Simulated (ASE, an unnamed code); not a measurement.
# P-1 (COD entry) HgC4F6, size series (88 atoms): a single point

Aim: energy, forces, charges and density of states of P-1 (COD entry) HgC4F6, size series (88 atoms) at a fixed geometry.

Method: Kohn-Sham DFT, r2SCAN, PAW (set soft_2), plane waves, in the unnamed code.

## 1. The structure

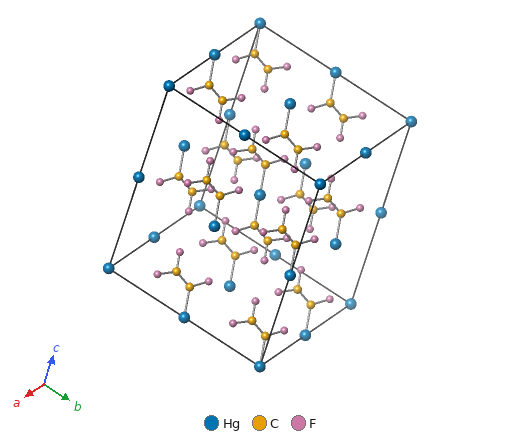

Start, viewed from a free direction; mercury blue, carbon orange, fluorine pink. Bonds to atoms that aren't drawn are left out. Some periodic images of atoms are drawn too.

The cell holds 88 atoms: 8 Hg, 32 C and 48 F. Its edges and angles: a = 9.912 Å, b = 11.466 Å, c = 12.788 Å, α = 104.6°, β = 109.3°, γ = 107.2°. It derives from HgC4F6 (P-1, COD entry), repeated 2×2×2. P-1 (COD entry) HgC4F6 (cell 4.956, 5.733, 6.394, 104.6, 109.3, 107.2), 2 x 2 x 2 conventional cells; ideal positions.

Before any run, some limits are plain. The Brillouin zone is sampled at Γ only, in a cell whose shortest periodic width is 9 Å. Spin–orbit coupling is left out, which matters for the levels of the heavy elements.

## 2. Plane-wave single point

The electrons are solved once, with the atoms held.

input.yaml

```yaml
crystal:
  lattice:
    - [9.912, 0.0, 0.0]
    - [-3.38294, 10.95559, 0.0]
    - [-4.23083, -4.67329, 11.12625]
  atoms:
    - { symbol: Hg, position: [0.0, 0.0, 0.0] }
    - { symbol: C, position: [0.1055, 0.0655, 0.40455] }
    - { symbol: C, position: [0.3945, 0.4345, 0.09545] }
    - { symbol: C, position: [0.096, 0.162, 0.3686] }
    - { symbol: C, position: [0.404, 0.338, 0.1314] }
    - { symbol: F, position: [0.19405, 0.00635, 0.37215] }
    - { symbol: F, position: [0.30595, 0.49365, 0.12785] }
    - { symbol: F, position: [0.1653, 0.2052, 0.3085] }
    - { symbol: F, position: [0.3347, 0.2948, 0.1915] }
    - { symbol: F, position: [0.014, 0.22935, 0.39145] }
    - { symbol: F, position: [0.486, 0.27065, 0.10855] }
    - { symbol: Hg, position: [0.0, 0.0, 0.5] }
    - { symbol: C, position: [0.1055, 0.0655, 0.90455] }
    - { symbol: C, position: [0.3945, 0.4345, 0.59545] }
    - { symbol: C, position: [0.096, 0.162, 0.8686] }
    - { symbol: C, position: [0.404, 0.338, 0.6314] }
    - { symbol: F, position: [0.19405, 0.00635, 0.87215] }
    - { symbol: F, position: [0.30595, 0.49365, 0.62785] }
    - { symbol: F, position: [0.1653, 0.2052, 0.8085] }
    - { symbol: F, position: [0.3347, 0.2948, 0.6915] }
    - { symbol: F, position: [0.014, 0.22935, 0.89145] }
    - { symbol: F, position: [0.486, 0.27065, 0.60855] }
    - { symbol: Hg, position: [0.0, 0.5, 0.0] }
    - { symbol: C, position: [0.1055, 0.5655, 0.40455] }
    - { symbol: C, position: [0.3945, 0.9345, 0.09545] }
    - { symbol: C, position: [0.096, 0.662, 0.3686] }
    - { symbol: C, position: [0.404, 0.838, 0.1314] }
    - { symbol: F, position: [0.19405, 0.50635, 0.37215] }
    - { symbol: F, position: [0.30595, 0.99365, 0.12785] }
    - { symbol: F, position: [0.1653, 0.7052, 0.3085] }
    - { symbol: F, position: [0.3347, 0.7948, 0.1915] }
    - { symbol: F, position: [0.014, 0.72935, 0.39145] }
    - { symbol: F, position: [0.486, 0.77065, 0.10855] }
    - { symbol: Hg, position: [0.0, 0.5, 0.5] }
    - { symbol: C, position: [0.1055, 0.5655, 0.90455] }
    - { symbol: C, position: [0.3945, 0.9345, 0.59545] }
    - { symbol: C, position: [0.096, 0.662, 0.8686] }
    - { symbol: C, position: [0.404, 0.838, 0.6314] }
    - { symbol: F, position: [0.19405, 0.50635, 0.87215] }
    - { symbol: F, position: [0.30595, 0.99365, 0.62785] }
    - { symbol: F, position: [0.1653, 0.7052, 0.8085] }
    - { symbol: F, position: [0.3347, 0.7948, 0.6915] }
    - { symbol: F, position: [0.014, 0.72935, 0.89145] }
    - { symbol: F, position: [0.486, 0.77065, 0.60855] }
    - { symbol: Hg, position: [0.5, 0.0, 0.0] }
    - { symbol: C, position: [0.6055, 0.0655, 0.40455] }
    - { symbol: C, position: [0.8945, 0.4345, 0.09545] }
    - { symbol: C, position: [0.596, 0.162, 0.3686] }
    - { symbol: C, position: [0.904, 0.338, 0.1314] }
    - { symbol: F, position: [0.69405, 0.00635, 0.37215] }
    - { symbol: F, position: [0.80595, 0.49365, 0.12785] }
    - { symbol: F, position: [0.6653, 0.2052, 0.3085] }
    - { symbol: F, position: [0.8347, 0.2948, 0.1915] }
    - { symbol: F, position: [0.514, 0.22935, 0.39145] }
    - { symbol: F, position: [0.986, 0.27065, 0.10855] }
    - { symbol: Hg, position: [0.5, 0.0, 0.5] }
    - { symbol: C, position: [0.6055, 0.0655, 0.90455] }
    - { symbol: C, position: [0.8945, 0.4345, 0.59545] }
    - { symbol: C, position: [0.596, 0.162, 0.8686] }
    - { symbol: C, position: [0.904, 0.338, 0.6314] }
    - { symbol: F, position: [0.69405, 0.00635, 0.87215] }
    - { symbol: F, position: [0.80595, 0.49365, 0.62785] }
    - { symbol: F, position: [0.6653, 0.2052, 0.8085] }
    - { symbol: F, position: [0.8347, 0.2948, 0.6915] }
    - { symbol: F, position: [0.514, 0.22935, 0.89145] }
    - { symbol: F, position: [0.986, 0.27065, 0.60855] }
    - { symbol: Hg, position: [0.5, 0.5, 0.0] }
    - { symbol: C, position: [0.6055, 0.5655, 0.40455] }
    - { symbol: C, position: [0.8945, 0.9345, 0.09545] }
    - { symbol: C, position: [0.596, 0.662, 0.3686] }
    - { symbol: C, position: [0.904, 0.838, 0.1314] }
    - { symbol: F, position: [0.69405, 0.50635, 0.37215] }
    - { symbol: F, position: [0.80595, 0.99365, 0.12785] }
    - { symbol: F, position: [0.6653, 0.7052, 0.3085] }
    - { symbol: F, position: [0.8347, 0.7948, 0.1915] }
    - { symbol: F, position: [0.514, 0.72935, 0.39145] }
    - { symbol: F, position: [0.986, 0.77065, 0.10855] }
    - { symbol: Hg, position: [0.5, 0.5, 0.5] }
    - { symbol: C, position: [0.6055, 0.5655, 0.90455] }
    - { symbol: C, position: [0.8945, 0.9345, 0.59545] }
    - { symbol: C, position: [0.596, 0.662, 0.8686] }
    - { symbol: C, position: [0.904, 0.838, 0.6314] }
    - { symbol: F, position: [0.69405, 0.50635, 0.87215] }
    - { symbol: F, position: [0.80595, 0.99365, 0.62785] }
    - { symbol: F, position: [0.6653, 0.7052, 0.8085] }
    - { symbol: F, position: [0.8347, 0.7948, 0.6915] }
    - { symbol: F, position: [0.514, 0.72935, 0.89145] }
    - { symbol: F, position: [0.986, 0.77065, 0.60855] }
kpoints:
  mp_grid: { grid: [1, 1, 1] }
hamiltonian:
  xc: r2scan
scf:
  occupations: { method: gaussian, width: 0.05 }
output:
  forces: true
  stress: true
  populations: intrinsic
  dos:
    method: { smearing: { sigma: 0.1 } }
    de: 0.1
    projected: { site_lists: { C: [C], F: [F], Hg: [Hg] } }
  eigenvalues: true
  write_density: true
  write_potential: true
  volumetric_format: npy
```

Launch:

```
$ dft run input.yaml --threads 8 --pin off --max-ram 15872MiB --backend cpu --events-out ev --progress --plain --runs-dir out
```

The log of the run:

```text
Engine: dft, aarch64-unknown-linux-gnu
Pseudopotentials: kind: paw
Pseudopotential: Hg, paw, valence charge 20, recommended cutoff 500 eV (meta_gga), Hg.paw
Pseudopotential: C, paw, valence charge 4, recommended cutoff 500 eV (meta_gga), C.paw
Pseudopotential: F, paw, valence charge 7, recommended cutoff 500 eV (meta_gga), F.paw
[... 6 lines on functional and potentials left out ...]
Crystal: 88 atoms, lattice volume = 1208.220 Å³
Basis set: ecut = 500 eV, 30677 PW (Γ), exchange–correlation on 300×360×384 points (64 copies of the dense FFT grid, shifted against one another)
Bands: 400, of which v1, the nominal top of the filled ones, is band 312 counted from 1 (311 counted from 0)
Symmetry: 16 space group operations
Space group: P-1 (ITA 2), of the structure as read, at distance tolerance 1.1e-4 Å
k-points: 1
[... 10 lines on functional and potentials left out ...]
Initial density: superposition of atomic densities (neutral atoms: chi_scale 0, normalization atom), corrected by the library's trained network
Initial wavefunctions: pseudopotential atomic-orbital guess
Functional: x = r2scan, c = r2scan; τ floored in thin density (d = 2e-4 eV/Å³)
SCF iter   1: F=—  HF=-157479.253915 eV  |F-HF|=—  |Δ(HF+E_count)|=         —  Δρ=9.71e-3  dr2=9.02e-1  dr2_τ=9.28e0  ethr=1.77e-3  ⟨swp⟩=6.0  Hψ=1642  notcnv=0  defer=3
preconditioner: auto → Resta (q_TF=auto, 2.444 Å⁻¹)  ε∞=3.1  [insulator: Δε(μ)=3.812 eV  Ē_g=17.144 eV  σ=0.050 eV  W_gap=1.00  n_scr=288 (ndim 8)  ℏωp=24.5 eV  f_vac=0.208  D(μ)=0.00/eV (n_scr^D=0)  ε∞_Penn≈3.1]
SCF iter   2: F=—  HF=-157480.353823 eV  |F-HF|=—  |Δ(HF+E_count)|=    1.10e0  Δρ=4.46e-3  dr2=8.26e-2  dr2_τ=2.80e-2  ethr=1.45e-4  ⟨swp⟩=2.0  Hψ=747  notcnv=0  defer=81
SCF iter   3: F=—  HF=-157480.351599 eV  |F-HF|=—  |Δ(HF+E_count)|=   2.22e-3  Δρ=1.59e-3  dr2=1.18e-2  dr2_τ=2.08e-3  ethr=1.32e-5  ⟨swp⟩=2.0  Hψ=535  notcnv=0  defer=81
SCF iter   4: F=—  HF=-157480.352902 eV  |F-HF|=—  |Δ(HF+E_count)|=   1.30e-3  Δρ=2.97e-4  dr2=7.27e-4  dr2_τ=8.23e-5  ethr=1.89e-6  ⟨swp⟩=2.0  Hψ=551  notcnv=0  defer=81
SCF iter   5: F=—  HF=-157480.353185 eV  |F-HF|=—  |Δ(HF+E_count)|=   2.83e-4  Δρ=7.53e-5  dr2=6.50e-5  dr2_τ=1.34e-5  ethr=1.17e-7  ⟨swp⟩=2.0  Hψ=567  notcnv=0  defer=81
SCF iter   6: F=—  HF=-157480.352848 eV  |F-HF|=—  |Δ(HF+E_count)|=   3.37e-4  Δρ=2.67e-5  dr2=7.92e-6  dr2_τ=1.06e-6  ethr=1.04e-8  ⟨swp⟩=2.0  Hψ=567  notcnv=0  defer=81
SCF iter   7: F=—  HF=-157480.352857 eV  |F-HF|=—  |Δ(HF+E_count)|=   8.91e-6  Δρ=1.07e-5  dr2=1.21e-6  dr2_τ=1.65e-7  ethr=1.27e-9  ⟨swp⟩=2.0  Hψ=599  notcnv=0  defer=81
SCF iter   8: F=—  HF=-157480.352857 eV  |F-HF|=—  |Δ(HF+E_count)|=   1.82e-7  Δρ=3.05e-6  dr2=1.07e-7  dr2_τ=8.64e-9  ethr=1.94e-10  ⟨swp⟩=2.0  Hψ=599  notcnv=0  defer=81
SCF iter   9: F=-157480.352857 eV  HF=-157480.352857 eV  |F-HF|=1.17e-8  |Δ(HF+E_count)|=   5.47e-8  Δρ=1.79e-6  dr2=2.60e-8  dr2_τ=2.39e-9  ethr=1.60e-11  ⟨swp⟩=18.0  Hψ=3311  notcnv=0
SCF 1 converged in 9 iterations: F = -157480.352857 eV  dr2 = 2.60e-8
  greatest PAW one-centre occupation: 1.001 electrons in one spin orbital (limit 2), on the Hg atom at site 77 (counted from 0), in its partial waves of l = 0
SCF converged after 9 iterations
Free energy (F): -157480.352857 eV
Harris-Foulkes:  -157480.352857 eV  (|F-HF|=1.17e-8)
Internal energy: -157480.352857 eV  (E = F + TS)
E sigma→0 (E₀):  -157480.352857 eV
Fermi energy:    5.322487 eV
--- Per-component energies (eV) ---
  E_band       = -8772.810304
  E_kinetic    = 17675.373119
  E_local      = -66851.406524  (includes V_loc(G=0)·N_el)
  E_nonlocal   = 4929.738218
  E_hartree    = 25955.332902
  E_xc         = -6917.024830
  E_vxc        = -9920.313196  (∫ρ·V_xc dr)
  E_paw        = -92733.439918  (= ΣΔE_a)
  E_vpaw       = -7216.282263  (= ΣTr[D̂ρ^β])
  E_aug_tail   = 0.053519  (compensation charges beyond the density's cutoff)
  E_vtau       = 699.368137  (kinetic-family band-sum trace: ∫τ·v_τ [+ j·A + Jᵃ·Aᵃ] dr)
  E_ewald      = -39535.488368
  E_core_change = -3.490974  (= ΣΔE_core)
  E_smearing   = -0.000000  (= −TS)
  E_closure    = 0.000000  (closes the sum)
  Σ components = -157480.352857   (vs F -157480.352857, Δ=0.00e0)
--- Forces (eV/Å), atoms counted from 1 ---
  atom   1  Hg    -0.00000000    -0.00000000     0.00000000
  atom   2  C      0.16172787    -0.03688498    -0.07959633
  atom   3  C     -0.16172787     0.03688498     0.07959633
  atom   4  C     -0.67371468    -0.10209972     0.43650977
  atom   5  C      0.67371468     0.10209972    -0.43650977
  atom   6  F      0.28962523     0.00281692    -0.15351298
  atom   7  F     -0.28962523    -0.00281692     0.15351298
  atom   8  F      0.99675037     0.98983581    -0.90231162
  atom   9  F     -0.99675037    -0.98983581     0.90231162
  atom  10  F     -0.06363168    -0.15081112     0.06631894
  atom  11  F      0.06363168     0.15081112    -0.06631894
  atom  12  Hg     0.00000000    -0.00000000    -0.00000000
  atom  13  C      0.16172787    -0.03688498    -0.07959633
  atom  14  C     -0.16172787     0.03688498     0.07959633
[...]
atom  87  F     -0.06363168    -0.15081112     0.06631894
  atom  88  F      0.06363168     0.15081112    -0.06631894
  max |Σ_I F_I| component: 1.54e-15 eV/Å
--- Stress (GPa, compression-positive) ---
        4.840886       3.436958      -3.520676
        3.436952       5.484364      -3.758547
       -3.520673      -3.758551       3.902507
  P = ⅓ Tr σ = 4.7426 GPa (47.426 kbar)
--- Band table (eV) ---
  k-point 0: bands = ["-113.2449", "-113.2449", "-113.2449", "-113.2449", [... 384 levels ...], "14.0309", "14.0990", "14.1487", "14.2138", "14.2599", "14.3875", "14.4033", "14.4502", "14.4965", "14.5734", "14.6844", "14.6903"]
--- intrinsic populations: 88 sites ---
  site symbol       q [e]
     0     Hg     18.8897
     1      C      4.2927
     2      C      4.2927
[...]
87      F      7.2663
  spilling = -0.000000 (of n_electrons = 624.000000)
```

Run time: 20 s. Hardware: 8 threads of Arm Neoverse V2, shared host; peak memory 3.8 GiB; 2.4 min of CPU time.

Reading the cycles: dr2 is the Hartree energy of the density residual (eV), the measure of convergence; HF is the Harris–Foulkes estimate of the energy, which meets the free energy F at convergence.

Numbers from this run:

| Quantity | Value |
| --- | --- |
| free energy | -157480.3529 eV |
| free energy per atom | -1789.5495 eV/atom |
| SCF cycles | 9 |
| pressure | 4.743 GPa |
| r.m.s. force component | 0.4681 eV/Å |
| longest force | 1.67 eV/Å |
| Fermi energy | 5.322 eV |
| gap (highest filled to lowest empty level) | 3.917 eV |

Length of the force by element:

```tsv
element	coordination	atoms	mean length of the force (eV/Å)	spread	least	most
C	all	32	0.497	0.313	0.184	0.809
F	all	48	0.725	0.671	0.177	1.67
Hg	all	8	0	0	0	0
```

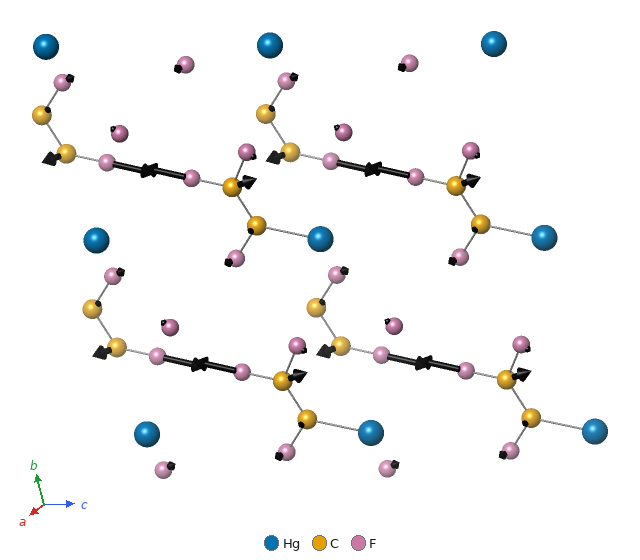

Forces as arrows; the longest in the cell is 1.67 eV/Å. Drawn is a slice 4 Å thick, seen along the normal of the bc plane. Bonds to atoms that aren't drawn are left out.

Intrinsic-atomic-orbital charges by element:

```tsv
element	coordination	atoms	mean charge (e)	spread	least	most
C	all	32	0.127	0.420	-0.293	0.547
F	all	48	-0.270	0.0265	-0.304	-0.239
Hg	all	8	1.11	0	1.11	1.11
```

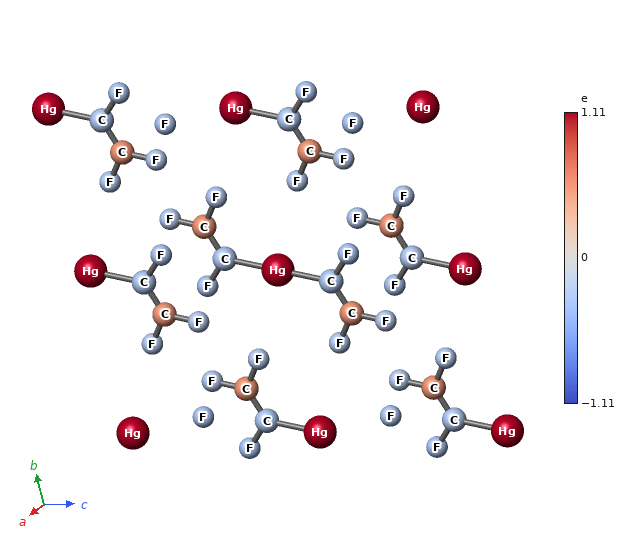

Atoms coloured by intrinsic-atomic-orbital charge. Drawn is a slice 4 Å thick, seen along the normal of the bc plane. Bonds to atoms that aren't drawn are left out.

Density of states as counts of states in windows of 1 eV (from the Fermi level), total and the larger projections:

```tsv
from (eV)	to (eV)	total	F p	C p	Hg d	C s
-18	-17	1.4	0.2	0.3	0.0	0.6
-17	-16	30.6	4.9	7.6	0.4	13.7
-16	-14	0.0	0.0	0.0	0.0	0.0
-14	-13	23.7	13.9	2.5	1.0	2.6
-13	-12	8.6	5.4	1.1	0.0	0.8
-12	-11	48.0	28.2	11.1	4.0	0.5
-11	-10	53.3	32.9	13.2	4.6	0.6
-10	-9	11.5	7.8	2.8	0.8	0.0
-9	-8	85.4	37.4	5.3	40.9	1.1
-8	-7	120.0	91.3	4.5	22.0	1.0
-7	-6	17.7	15.9	0.2	1.2	0.2
-6	-5	5.8	1.3	0.9	0.9	0.2
-5	-4	19.6	5.5	5.9	1.5	1.8
-4	-3	7.1	2.4	3.3	0.0	1.1
-3	-2	28.4	8.9	18.5	0.5	0.0
-2	-1	3.1	0.7	2.2	0.1	0.0
-1	1	0.0	0.0	0.0	0.0	0.0
1	2	1.7	0.2	0.8	0.0	0.0
2	3	20.3	2.0	10.5	0.0	0.4
3	4	19.4	2.0	10.3	0.2	0.7
4	5	28.5	3.2	14.4	0.9	2.8
```

The stored curve holds about 464 of the 624 electrons; the rest, give or take the few that broadening carries across the Fermi level, lie in deeper levels below its range.

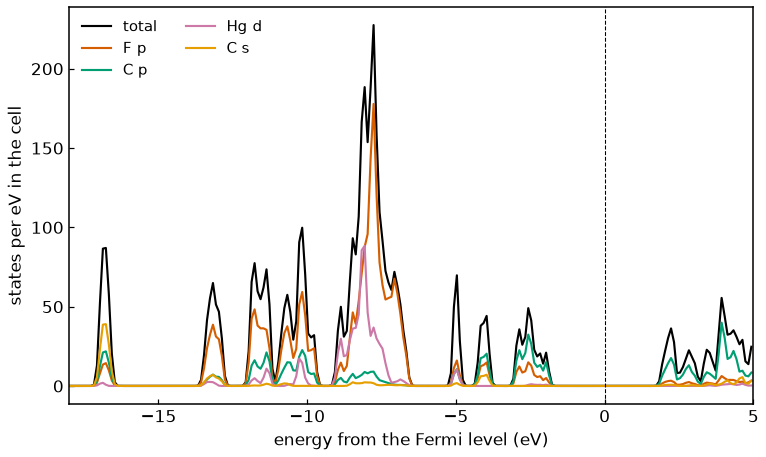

Total and projected density of states, with the broadening of the input.

The levels nearest the highest filled one (over half full), pooled over k-points and spins:

```tsv
level less the highest filled one (eV)	occupation
-0.479	2
-0.408	2
-0.245	2
-0.225	2
-0.0126	2
0	2
3.92	0
4.00	0
4.11	0
4.13	0
4.21	0
4.27	0
```

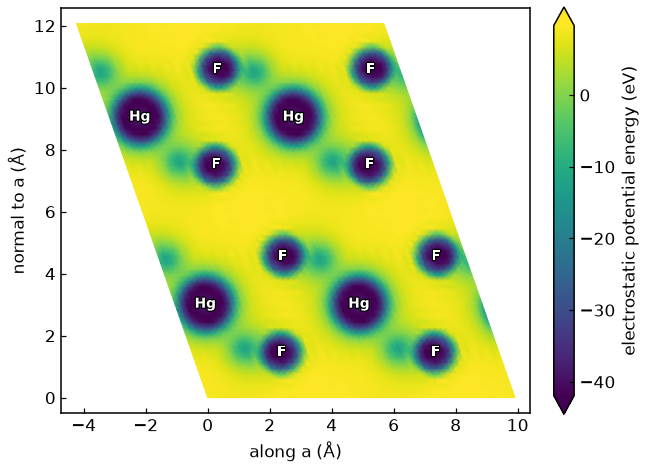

Electrostatic potential energy in the ac plane at fractional y = 0.000, with atoms of Hg and F within 0.2 Å of it. With pseudopotentials it is smooth inside the atoms' cores, unlike the true potential. The map starts off the cell's origin, so that atoms lie inside it.

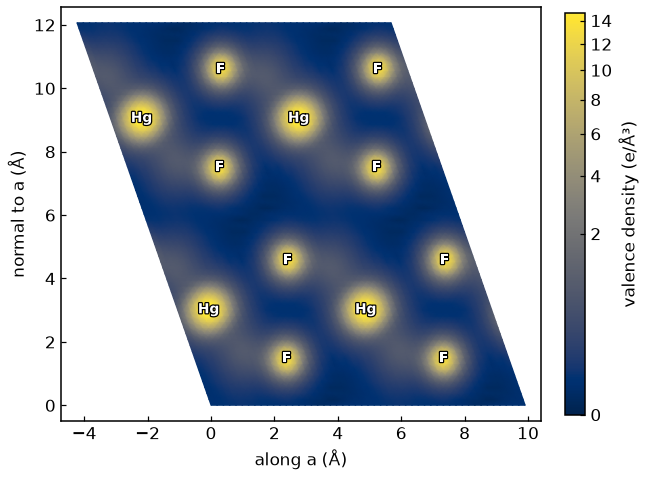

Valence density in the ac plane at fractional y = 0.000, with atoms of Hg and F within 0.2 Å of it. It is the smooth field of the valence electrons, not physical close to the nuclei. The map starts off the cell's origin, so that atoms lie inside it. The colour scale is stretched toward low values.

Mean intrinsic-atomic-orbital charges: C +0.13, F -0.27, Hg +1.11 e. The largest share in the top eV of filled states is C p (67 % of the projected weight), and in the lowest eV of empty states C p (78 % of the projected weight).

(Part 1 of 2 ends here.)

[Logs are printed without paths, hosts, clocks, repeated set-up lines and the standing remarks that a program may print on its own settings, such as how far it seeks lower states.]

[Hosts, paths, dates, database ids (printed as entryN), source tags and the programs' standing remarks are cut or masked in the printed files.]
